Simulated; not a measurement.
# V_P in BP (F-43m), charge −1, part 2 of 2

Wanted: the geometry of V_P at charge −1 in BP (F-43m), and the states that it brings. We take a cell of 54 host atoms with 1 P taken out.

Plane-wave PAW DFT, r2SCAN; relaxation and single points of a defect supercell at fixed charge in a uniform background.

So far: Set-up; Relaxation, r2SCAN.

### 3. Levels and charges at this geometry

Level of this step: plane-wave PAW DFT, r2SCAN; single point of a charged defect supercell on the structure relaxed with r2SCAN; PAW set soft_1.

This run also reports how far each state near the gap is spread.

qm1.point/input.yaml reads:

```yaml
crystal:
  checkpoint: "../qm1.relax.run"
  host: checkpoint
total_charge: -1
basis:
  ecutwfc: 500
  xc_grid: 2
hamiltonian:
  xc: r2scan
  pseudopotentials: { kind: paw, paw: { folder: soft_1 } }
kpoints:
  mp_grid: { grid: [2, 2, 2], shift: [0.5, 0.5, 0.5] }
scf:
  occupations: { method: fixed }
  max_iter: 60
output:
  forces: true
  eigenvalues: true
  charged_corrections:
    epsilon: 9.31
    static_epsilon: 9.42
    defect_position: [0.25, 0.583333, 0.583333]
  eigenstates: { localisation: true }
  populations: true
  band_densities: [{ bands: [v1, v1] }, { bands: [c1, c1] }]
  write_density: true
  write_potential: true
  volumetric_format: npy
  elf: true
checkpoint:
  read: "../qm1.relax.run"
  write: "../qm1.point.run"
  compress: false
  write_wavefunctions: false
  write_every: 100000
```

Run with:

```
$ dft run input.yaml --threads 4 --pin off --max-ram 7536MiB --backend cpu --events-out ev --progress --plain --runs-dir out
```

Numbers of over 12 decimals in the logs are rounded to 6 here.

Output:

```text
[...]
crystal.checkpoint: the structure is that of <dir>, a `relax` run, at its step 7: its result, under r2scan at a charge of -1 e; 53 atoms read, 0 with a starting moment; crystal.structure_sha256 for this input is
[...]
Crystal: 53 atoms, lattice volume = 630.129 Å³
Basis set: ecut = 500 eV, 16049 PW (Γ), exchange–correlation on 144×144×144 points (8 copies of the dense FFT grid, shifted against one another)
Bands: 159, of which v1, the nominal top of the filled ones, is band 106 counted from 1 (105 counted from 0)
Symmetry: 1 space group operations
[...]
k-points: 4 of 8 (time reversal used)
[...]
Stability of the state it starts from, as read at its close in the unpolarized treatment: not read negative (Ritz values of 1 − χ₀K, real part plus size of imaginary part, from 1.0 to 1.6, by its mixing steps under no symmetry)
[...]
SCF iter   1: F=—  HF=-23975.658910 eV  |F-HF|=—  |Δ(HF+E_count)|=         —  Δρ=9.84e-7  dr2=7.10e-9  dr2_τ=4.76e-10  ethr=1.06e-11  ⟨swp⟩=3.0  Hψ=1486  notcnv=0
[...]
SCF iter   2: F=-23975.658910 eV  HF=-23975.658910 eV  |F-HF|=3.13e-9  |Δ(HF+E_count)|=   4.48e-9  Δρ=6.59e-7  dr2=3.36e-9  dr2_τ=2.64e-11  ethr=3.35e-12  ⟨swp⟩=9.0  Hψ=3067  notcnv=0
SCF 1 converged in 2 iterations: F = -23975.658910 eV  dr2 = 3.36e-9
[...]
SCF converged after 2 iterations
Free energy (F): -23975.658910 eV
[...]
Internal energy: -23975.658910 eV  (E = F + TS)
E sigma→0 (E₀):  -23975.658910 eV
Fermi energy:    10.237339 eV
[...]
--- Forces (eV/Å), atoms counted from 1 ---
  atom   1  B     -0.00002066    -0.00003319     0.00011230
  atom   2  P     -0.00031196     0.00120791     0.00063630
  [... 3 atoms left out ...]
  atom   6  P      0.00000698    -0.00033771    -0.00035210
  [... 6 atoms left out ...]
  atom  13  P     -0.00081449    -0.00146807     0.00030030
  [... 2 atoms left out ...]
  atom  16  B      0.00469216    -0.00459488    -0.00502109
  [... 4 atoms left out ...]
  atom  21  P      0.00097194    -0.00143007     0.00018375
  [... 3 atoms left out ...]
  atom  25  P      0.00013061    -0.00064839    -0.00141436
  [... 2 atoms left out ...]
  atom  28  B      0.00096051    -0.00167193     0.00186001
  [... 3 atoms left out ...]
  atom  32  B     -0.00111180     0.00050307     0.00046858
  [... 1 atom left out ...]
  atom  34  B     -0.00296922    -0.00229854    -0.00247906
  [... 12 atoms left out ...]
  atom  47  P     -0.00033343    -0.00063140    -0.00060646
  [... 3 atoms left out ...]
  atom  51  P      0.00045000    -0.00075127    -0.00124899
  [... 2 atoms left out ...]
  max |Σ_I F_I| component: 4.33e-3 eV/Å
--- Charged-cell corrections in eV (Makov–Payne, q = -1.000 e, ε = 9.310 of the electrons, 9.420 with the ions) ---
[...]
E_corr1          = +0.260537  (monopole, q²α_M/2εL)
  F Makov-Payne    = n/a  (the rows are of the electrons' constant alone; dft place-levels tells what screens the charge)
[...]
--- Band table (eV) ---
[...]
[... further k-points left out ...]
--- Löwdin populations: 53 sites ---
  site symbol       q [e]
     0      B      3.6451
     1      P      4.3169
  [... 3 atoms left out ...]
     5      P      4.2867
  [... 6 atoms left out ...]
    12      P      4.2868
  [... 2 atoms left out ...]
    15      B      3.6250
  [... 4 atoms left out ...]
    20      P      4.2868
  [... 3 atoms left out ...]
    24      P      4.2869
  [... 2 atoms left out ...]
    27      B      3.6249
  [... 3 atoms left out ...]
    31      B      3.6250
  [... 1 atom left out ...]
    33      B      3.6129
  [... 12 atoms left out ...]
    46      P      4.2870
  [... 3 atoms left out ...]
    50      P      4.2870
  [... 2 atoms left out ...]
  spilling = 0.009021 (of n_electrons = 212.000000)
--- Band densities, each state counted as filled ---
  window                                       electrons  max residual (eV)  cut levels
  bands: [v1, v1]                               2.000000             2.8e-9           0
  bands: [c1, c1]                               2.000000             4.7e-5           1
```

Elapsed: 28 s, on 4 threads of Intel Xeon Platinum 8259CL at 2.50GHz (Skylake/Cascade Lake), shared host; peak memory 2.6 GiB.

From eigenstates.tsv, first k-point; energies on the run's zero. The participation number counts the atoms that a state is spread over, of 53; bands count from 0.

| spin | band | energy (eV) | occupation | participation | largest share on | share |
| --- | --- | --- | --- | --- | --- | --- |
| both | 100 | 7.533 | 2.00 | 45.7 | B52 | 0.04 |
| both | 101 | 7.617 | 2.00 | 46.2 | B9 | 0.03 |
| both | 102 | 7.862 | 2.00 | 11.2 | B16 | 0.15 |
| both | 103 | 8.341 | 2.00 | 47.5 | B9 | 0.03 |
| both | 104 | 8.341 | 2.00 | 47.5 | B9 | 0.03 |
| both | 105 | 10.237 | 2.00 | 7.8 | B34 | 0.33 |
| both | 106 | 10.610 | 0.00 | 29.0 | B28 | 0.12 |
| both | 107 | 10.611 | 0.00 | 29.1 | B16 | 0.13 |
| both | 108 | 10.853 | 0.00 | 46.9 | B34 | 0.04 |
| both | 109 | 10.881 | 0.00 | 25.3 | B28 | 0.13 |
| both | 110 | 10.882 | 0.00 | 25.2 | B16 | 0.15 |

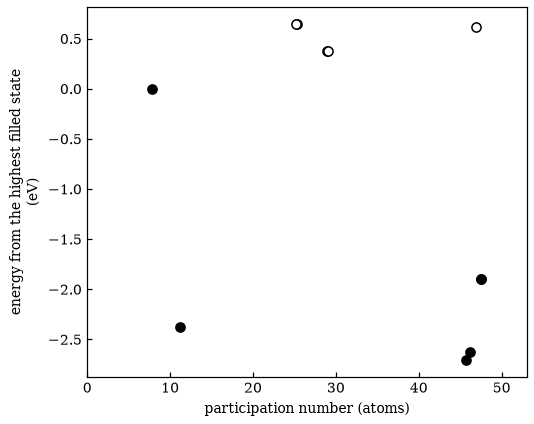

States next to the filling edge at the first k-point: energy against spread. Filled marks are occupied, open marks empty.

Under r2SCAN at the first k-point of a 2×2×2 shifted mesh, the highest filled state is spread over 8 of 53 atoms, and the lowest empty one, 0.37 eV above it, is spread over 29 of 53 atoms.

Löwdin populations of the atoms near the centre, and their excess over far atoms of the same element, which can also hold differences between inequivalent host sites (the log counts sites from 0):

| atom | distance from the centre (Å) | electrons | excess |
| --- | --- | --- | --- |
| B16 | 2.08 | 3.625 | -0.015 |
| B32 | 2.08 | 3.625 | -0.015 |
| B28 | 2.09 | 3.625 | -0.015 |
| B34 | 2.14 | 3.613 | -0.027 |
| P13 | 3.17 | 4.287 | -0.030 |
| P51 | 3.17 | 4.287 | -0.030 |
| P25 | 3.17 | 4.287 | -0.030 |
| P47 | 3.17 | 4.287 | -0.030 |

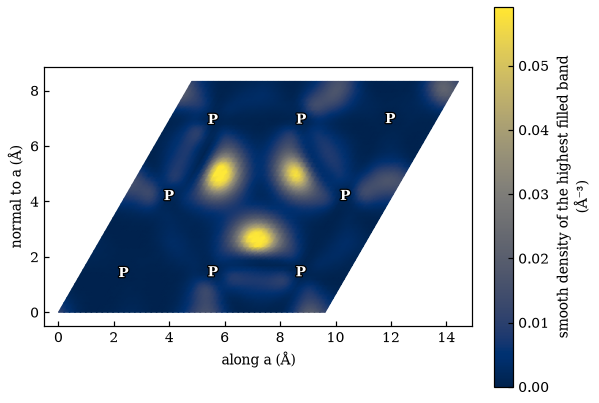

Smooth density of the highest filled band in the ac plane at fractional y = 0.583, through the centre, with atoms of P within 0.45 Å of it.

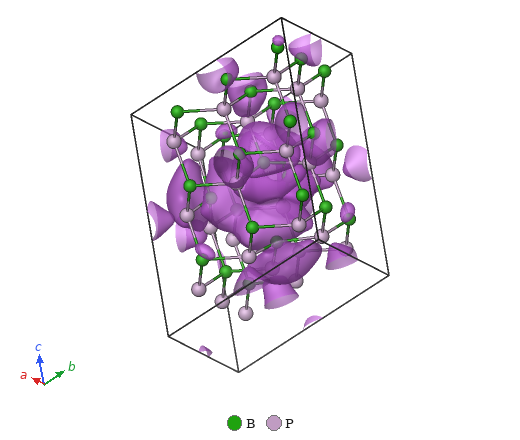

Surface of smooth density of the highest filled band = 0.0056 Å⁻³, which holds about 70 % of the integral of its size.

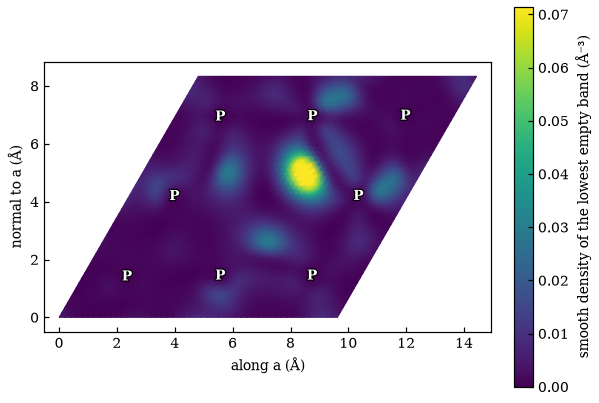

Smooth density of the lowest empty band in the ac plane at fractional y = 0.583, through the centre, with atoms of P within 0.45 Å of it.

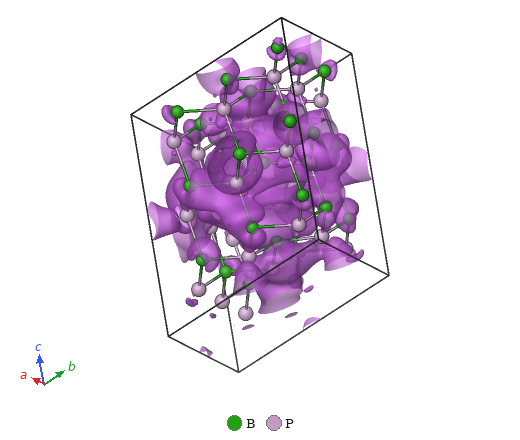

Surface of smooth density of the lowest empty band = 0.0028 Å⁻³, which holds about 70 % of the integral of its size.

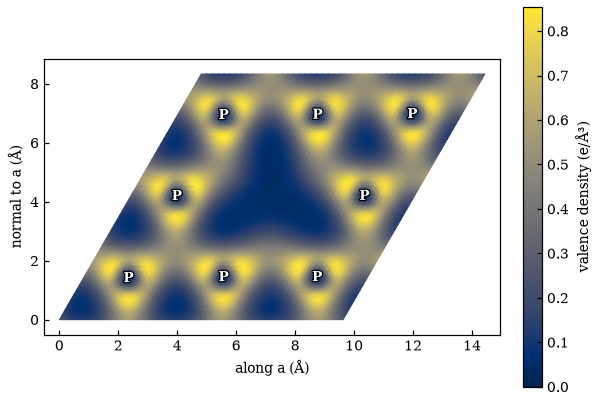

Valence density in the ac plane at fractional y = 0.583, through the centre, with atoms of P within 0.45 Å of it. It is the smooth field of the valence electrons, not physical close to the nuclei.

### 4. Outcome

```yaml
charge: −1
total_moment: none, the run has no spin polarisation
energy_gained_in_the_first_finished_relaxation_of_this_state_as_set_up: 1.77 eV, from the randomly displaced start
largest_displacement_from_the_ideal_sites: 0.19 Å
atoms_nearest_to_the_centre: B 2.08, B 2.08, B 2.09, B 2.14, P 3.17, P 3.17, P 3.17, P 3.17, P 3.18, P 3.18, P 3.18, P 3.18, P 3.18, P 3.18 Å
highest_filled_state_at_the_first_k_point: spread over 8 of 53 atoms
lowest_empty_state_at_the_first_k_point: 0.37 eV above it, spread over 29 of 53 atoms
```

At charge −1 the cell relaxes by 1.77 eV from its start (a figure that depends in part on that start) in its first finished relaxation; after the last one (r2SCAN) atoms stand up to 0.19 Å from the ideal sites; at the first k-point the highest filled state is spread over 8 of 53 atoms and the lowest empty one lies 0.37 eV above it. place-levels (r2SCAN) holds charge −1 at 0 μB (lowest) and 2 μB (0.06 eV over the lowest), and puts (0/−1) at 1.41 eV above the valence top, with a gap of 1.41 eV. The energy fell by 1.766 eV from the randomly displaced start; against the sites as typed, B34 ends farthest off, by 0.19 Å, once the mean shift is taken out. Against a neutral run at the same places, place-levels reads the difference in charge as narrow (1.35 Å where it is widest against the cell, wide from 1.36 Å); the carrier so read can be that of either run. Keep in mind: r2SCAN makes the gap too small and tends to spread out bound carriers.

[Logs are printed without paths, hosts, clocks, repeated set-up lines and the standing remarks that a program may print on its own settings, such as how far it seeks lower states.]

[Hosts, paths, dates, database ids (printed as entryN), source tags and the programs' standing remarks are cut or masked in the printed files.]

[A defect's name tells the site on which it was built; relaxed atoms can leave that site.]

[For some hosts the program warned that the k-mesh of the response run may be too coarse for force constants and the static dielectric constant; such warnings are not shown here.]
